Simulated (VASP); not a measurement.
# GeSe: single-point calculation (part 1 of 2)

GeSe (Fm-3m, 16 atoms in the cell), computed with Kohn-Sham DFT of a periodic cell, PBE, VASP PAW PBE potentials, recommended, no spin polarisation (VASP 6.6.1).

The structure derives from a Materials Project entry. It belongs to a series of runs on one base structure; here: grid = ENCUT=300 dk=0.45 cell=2x2x2 ISMEAR=0 SIGMA=0.05 LREAL=Auto EDIFF=1e-06.

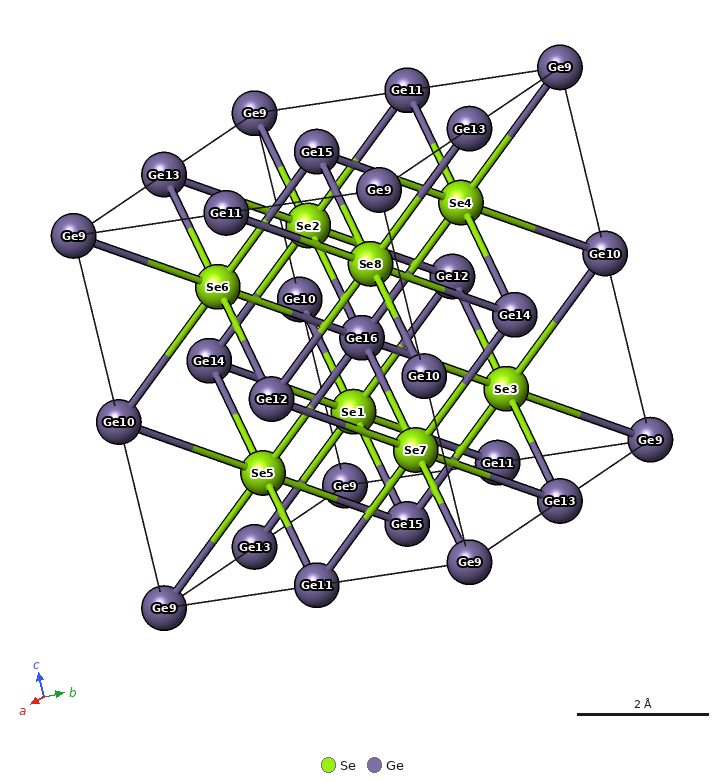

**Figure 1.** The structure as given in the input (ball-and-stick view of the cell of the calculation, seen slightly off an axis; atoms are numbered from 1 in the order of the input). Near neighbours in the crystal (not all of them lie inside the picture): Se has 6 Ge at 2.81 Å; Ge has 6 Se at 2.81 Å.

## INCAR
```
SYSTEM = GeSe
  ALGO = Fast
  EDIFF = 1E-6
  ENCUT = 300
  GGA = PE
  ISIF = 2
  ISMEAR = 0
  LASPH = .TRUE.
  LCHARG = .FALSE.
  LREAL = Auto
  LWAVE = .FALSE.
  NBANDS = 88
  NELM = 120
  PREC = Accurate
  SIGMA = 0.05
```

## KPOINTS
```
k-points
0
G
  3 3 3
  0 0 0
```

## POSCAR
```
GeSe
1.0
    0.0000000000      5.6169073104      5.6169073104
    5.6169073104      0.0000000000      5.6169073104
    5.6169073104      5.6169073104      0.0000000000
Se Ge
8 8
Direct
    0.2500000000      0.2500000000      0.2500000000
    0.2500000000      0.2500000000      0.7500000000
    0.2500000000      0.7500000000      0.2500000000
    0.2500000000      0.7500000000      0.7500000000
    0.7500000000      0.2500000000      0.2500000000
    0.7500000000      0.2500000000      0.7500000000
    0.7500000000      0.7500000000      0.2500000000
    0.7500000000      0.7500000000      0.7500000000
    0.0000000000      0.0000000000      0.0000000000
    0.0000000000      0.0000000000      0.5000000000
    0.0000000000      0.5000000000      0.0000000000
    0.0000000000      0.5000000000      0.5000000000
    0.5000000000      0.0000000000      0.0000000000
    0.5000000000      0.0000000000      0.5000000000
    0.5000000000      0.5000000000      0.0000000000
    0.5000000000      0.5000000000      0.5000000000
```

Hardware: 1 thread of Intel Xeon (Granite Rapids), 96 GiB of memory available, shared host.

Command:
```bash
cat potpaw_PBE.64/Se/POTCAR potpaw_PBE.64/Ge_d/POTCAR > POTCAR
mpirun -np 1 vasp_std > vasp.out
```

## OSZICAR
```
N       E                     dE             d eps       ncg     rms          rms(c)
DAV:   1     0.196999766509E+04    0.19700E+04   -0.50742E+04   872   0.286E+03
DAV:   2     0.347875203226E+03   -0.16221E+04   -0.15876E+04   704   0.881E+02
DAV:   3    -0.281142355268E+02   -0.37599E+03   -0.36306E+03   784   0.226E+02
DAV:   4    -0.666913432336E+02   -0.38577E+02   -0.37209E+02   848   0.746E+01
DAV:   5    -0.682010577543E+02   -0.15097E+01   -0.14957E+01   808   0.139E+01    0.938E+00
RMM:   6    -0.674958814467E+02    0.70518E+00   -0.19991E+00   881   0.413E+00    0.558E+00
RMM:   7    -0.676010047355E+02   -0.10512E+00   -0.24567E+00   880   0.269E+00    0.172E+00
RMM:   8    -0.676743163561E+02   -0.73312E-01   -0.13326E+00   927   0.432E+00    0.112E+00
RMM:   9    -0.675584358291E+02    0.11588E+00   -0.43461E-01   883   0.237E+00    0.112E-01
RMM:  10    -0.675699282631E+02   -0.11492E-01   -0.11538E-01  1017   0.646E-01    0.250E-01
RMM:  11    -0.675694829528E+02    0.44531E-03   -0.15602E-02  1029   0.267E-01    0.184E-01
RMM:  12    -0.675683663247E+02    0.11166E-02   -0.14275E-02   931   0.263E-01    0.416E-02
RMM:  13    -0.675688272357E+02   -0.46091E-03   -0.43997E-03   944   0.930E-02    0.626E-02
RMM:  14    -0.675687798697E+02    0.47366E-04   -0.47070E-04   950   0.464E-02    0.430E-02
RMM:  15    -0.675687236224E+02    0.56247E-04   -0.11821E-03  1044   0.623E-02    0.197E-02
RMM:  16    -0.675687387377E+02   -0.15115E-04   -0.22274E-04   878   0.180E-02    0.192E-02
RMM:  17    -0.675687347539E+02    0.39837E-05   -0.19037E-04   940   0.204E-02    0.227E-03
RMM:  18    -0.675687389662E+02   -0.42123E-05   -0.43487E-05   643   0.579E-03    0.236E-03
RMM:  19    -0.675687450661E+02   -0.60999E-05   -0.62910E-05   469   0.308E-03    0.304E-03
RMM:  20    -0.675687457959E+02   -0.72979E-06   -0.12088E-05   488   0.306E-03    0.720E-04
RMM:  21    -0.675687482335E+02   -0.24375E-05   -0.25164E-05   449   0.306E-03    0.769E-04
RMM:  22    -0.675687486548E+02   -0.42130E-06   -0.45274E-06   314   0.259E-03
   1 F= -.67568749E+02 E0= -.67568100E+02  d E =-.129776E-02
```

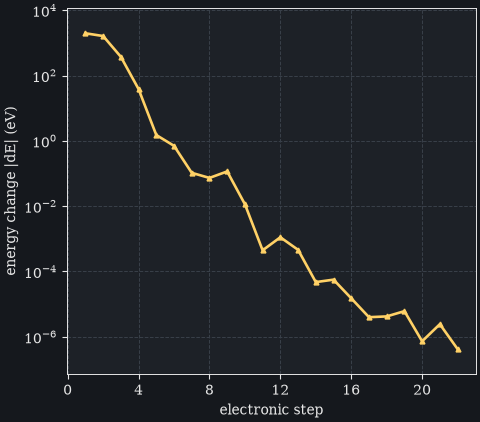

**Figure 2.** Convergence of the self-consistent field: energy change |dE| against the electronic step. It takes 22 electronic steps.

## Parts of OUTCAR
```
SYSTEM = GeSe
   EDIFF = 1E-6
   ENCUT = 300
   GGA = PE
   ISIF = 2
   ISMEAR = 0
   LASPH = .TRUE.
   LREAL = Auto
   NELM = 120
   PREC = Accurate

 Found      4 irreducible k-points:

 Following reciprocal coordinates:
            Coordinates               Weight
  0.000000  0.000000  0.000000      1.000000
  0.333333  0.000000  0.000000      8.000000
  0.333333  0.333333  0.000000      6.000000
 -0.333333  0.333333  0.000000     12.000000
   k-points           NKPTS =      4   k-points in BZ     NKDIM =      4   number of bands    NBANDS=     88
   number of dos      NEDOS =    301   number of ions     NIONS =     16
   total plane-waves  NPLWV = 110592
   dimension x,y,z NGX =    48 NGY =   48 NGZ =   48
   dimension x,y,z NGXF=    96 NGYF=   96 NGZF=   96
   ions per type =               8   8
   NGX,Y,Z   is equivalent  to a cutoff of  10.05, 10.05, 10.05 a.u.
   NGXF,Y,Z  is equivalent  to a cutoff of  20.09, 20.09, 20.09 a.u.
 SYSTEM =  GeSe
   PREC   = accura    normal or accurate (medium, high low for compatibility)
   ISTART =      0    job   : 0-new  1-cont  2-samecut
   ICHARG =      2    charge: 1-file 2-atom 10-const
   ISPIN  =      1    spin polarized calculation?
   LNONCOLLINEAR =      F non collinear calculations
   LSORBIT =      F    spin-orbit coupling
   LASPH  =      T    aspherical Exc in radial PAW
   ENCUT  =  300.0 eV  22.05 Ry    4.70 a.u.  11.22 11.22 11.22*2*pi/ulx,y,z
   NELM   =    120;   NELMIN=  2; NELMDL= -5     # of ELM steps
   EDIFF  = 0.1E-05   stopping-criterion for ELM
   LREAL  =      T    real-space projection
   EDIFFG = 0.1E-04   stopping-criterion for IOM
   NSW    =      0    number of steps for IOM
   IBRION =     -1    ionic relax: 0-MD 1-quasi-New 2-CG
   NFREE  =      0    steps in history (QN), initial steepest desc. (CG)
   ISIF   =      2    stress and relaxation
   ISYM   =      2    0-nonsym 1-usesym 2-fastsym
   POTIM  = 0.5000    time-step for ionic-motion
   TEBEG  =    0.0;   TEEND  =   0.0 temperature during run
   PSTRESS=    0.0 pullay stress
   NELECT =     160.0000    total number of electrons
   NUPDOWN=      -1.0000    fix difference up-down
   EMIN   =  10.00;   EMAX   =-10.00  energy-range for DOS
   EFERMI =   0.00;   METHOD = LEGACY
   ISMEAR =     0;   SIGMA  =   0.05  broadening in eV -4-tet -1-fermi 0-gaus
   EFERMI_NEDOS =   21; number of points for ismear=-14 and -15
   IALGO  =     68    algorithm
   IMIX   =      4    mixing-type and parameters
     AMIX     =   0.40;   BMIX     =  1.00
     AMIX_MAG =   1.60;   BMIX_MAG =  1.00
  volume/ion in A,a.u.               =      22.15       149.49
  Fermi-wavevector in a.u.,A,eV,Ry     =   1.255859  2.373230 21.458864  1.577182
  Thomas-Fermi vector in A             =   2.389595
   LORBIT       =      0    0 simple, 1 ext, 2 COOP (PROOUT), +10 PAW based schemes
   GGA     = PE    functional components
   LHFCALC =     F    Hartree Fock is set to
   AEXX    =    0.0000 exact exchange contribution
   IVDW    =     0    specifies the selected vdW correction
   LEPSILON=     F    determine dielectric tensor
   LRPA    =     F    only Hartree local field effects (RPA)
 non-spin polarized calculation
 RMM-DIIS sequential band-by-band and
 Gauss-broadening in eV      SIGMA  =   0.05
  energy-cutoff  :      300.00
  volume of cell :      354.42
 maximum number of plane-waves:      4279
 NGX is ok and might be reduce to    48
   NGX = 23   NGY = 23   NGZ = 23

 number of electron     159.9999687 magnetization

 Free energy of the ion-electron system (eV)
  ---------------------------------------------------
  ext. energy  EPLUGINS =         0.00000000
  ---------------------------------------------------
  free energy    TOTEN  =       -67.56874865 eV

  energy without entropy =      -67.56745089  energy(sigma->0) =      -67.56809977

 E-fermi :   5.3404     XC(G=0): -10.1525     alpha+bet :-10.1690

 val. band max:        5.2721303573   @ k =   0.0000   0.0000   0.0000
 cond. band min:       5.4084436737   @ k =   0.0000   0.0000   0.0000
 fundamental gap:      0.1363133163
 Fermi energy:         5.3403514593

 k-point     1 :       0.0000    0.0000    0.0000
  band No.  band energies     occupation
      1     -19.9338      2.00000
      2     -19.9338      2.00000
      3     -19.9338      2.00000
      4     -19.9267      2.00000
      5     -19.9267      2.00000
      6     -19.9267      2.00000
      7     -19.9267      2.00000
      8     -19.9267      2.00000
      9     -19.9267      2.00000
     10     -19.9267      2.00000
     11     -19.9267      2.00000
     12     -19.9237      2.00000
     13     -19.9237      2.00000
     14     -19.9236      2.00000
     15     -19.9236      2.00000
     16     -19.9236      2.00000
     17     -19.9211      2.00000
     18     -19.9211      2.00000
     19     -19.9211      2.00000
     20     -19.9201      2.00000
     21     -19.9201      2.00000
     22     -19.9201      2.00000
     23     -19.9201      2.00000
     24     -19.9201      2.00000
     25     -19.9201      2.00000
     26     -19.9201      2.00000
     27     -19.9158      2.00000
     28     -19.9158      2.00000
     29     -19.9158      2.00000
     30     -19.9158      2.00000
     31     -19.9158      2.00000
     32     -19.9158      2.00000
     33     -19.9158      2.00000
     34     -19.9158      2.00000
     35     -19.9132      2.00000
     36     -19.9132      2.00000
     37     -19.9132      2.00000
     38     -19.9132      2.00000
     39     -19.9132      2.00000
     40     -19.9132      2.00000
     41      -9.6776      2.00000
     42      -8.2007      2.00000
     43      -8.2007      2.00000
     44      -8.2007      2.00000
     45      -8.2007      2.00000
     46      -7.8855      2.00000
     47      -7.8855      2.00000
     48      -7.8855      2.00000
     49      -4.2836      2.00000
     50      -4.2836      2.00000
     51      -4.2836      2.00000
     52      -4.2836      2.00000
     53      -2.1012      2.00000
     54      -2.1012      2.00000
     55      -2.1012      2.00000
     56      -1.1537      2.00000
     57      -1.1537      2.00000
     58      -1.1537      2.00000
     59      -0.2475      2.00000
     60       1.0643      2.00000
     61       1.0643      2.00000
     62       1.0643      2.00000
     63       1.0643      2.00000
     64       1.0643      2.00000
     65       1.0643      2.00000
     66       2.9202      2.00000
     67       2.9202      2.00000
     68       2.9202      2.00000
     69       3.1637      2.00000
     70       3.1637      2.00000
     71       3.1637      2.00000
     72       3.1637      2.00000
     73       3.1637      2.00000
     74       3.1637      2.00000
     75       3.1637      2.00000
     76       3.1637      2.00000
     77       5.2721      1.94643
     78       5.2721      1.94642
     79       5.2721      1.94642
     80       5.2721      1.94634
     81       5.4084      0.05411
     82       5.4085      0.05391
     83       5.4087      0.05335
     84       5.4088      0.05302
     85       5.8731      0.00000
     86       5.8731      0.00000
     87       5.8731      0.00000
     88       5.8731      0.00000

 k-point     2 :       0.3333    0.0000    0.0000
  band No.  band energies     occupation
      1     -19.9316      2.00000
      2     -19.9316      2.00000
      3     -19.9316      2.00000
      4     -19.9280      2.00000
      5     -19.9280      2.00000
      6     -19.9280      2.00000
      7     -19.9257      2.00000
      8     -19.9257      2.00000
      9     -19.9247      2.00000
     10     -19.9247      2.00000
     11     -19.9247      2.00000
     12     -19.9243      2.00000
     13     -19.9243      2.00000
     14     -19.9218      2.00000
     15     -19.9218      2.00000
     16     -19.9218      2.00000
     17     -19.9217      2.00000
     18     -19.9217      2.00000
     19     -19.9217      2.00000
     20     -19.9201      2.00000
     21     -19.9198      2.00000
     22     -19.9198      2.00000
     23     -19.9195      2.00000
     24     -19.9192      2.00000
     25     -19.9192      2.00000
     26     -19.9192      2.00000
     27     -19.9168      2.00000
     28     -19.9168      2.00000
     29     -19.9164      2.00000
     30     -19.9164      2.00000
     31     -19.9164      2.00000
     32     -19.9146      2.00000
     33     -19.9146      2.00000
     34     -19.9146      2.00000
     35     -19.9144      2.00000
     36     -19.9144      2.00000
     37     -19.9144      2.00000
     38     -19.9140      2.00000
     39     -19.9140      2.00000
     40     -19.9140      2.00000
     41      -9.4069      2.00000
     42      -8.7088      2.00000
     43      -8.1392      2.00000
     44      -8.1392      2.00000
     45      -8.1392      2.00000
     46      -7.9830      2.00000
     47      -7.9830      2.00000
     48      -7.9830      2.00000
     49      -3.8919      2.00000
     50      -3.8919      2.00000
     51      -3.8919      2.00000
     52      -3.3189      2.00000
     53      -2.9069      2.00000
     54      -2.9069      2.00000
     55      -2.9069      2.00000
     56      -1.4400      2.00000
     57      -0.2880      2.00000
     58      -0.2880      2.00000
     59      -0.2880      2.00000
     60       1.4026      2.00000
     61       1.4026      2.00000
     62       1.4026      2.00000
```
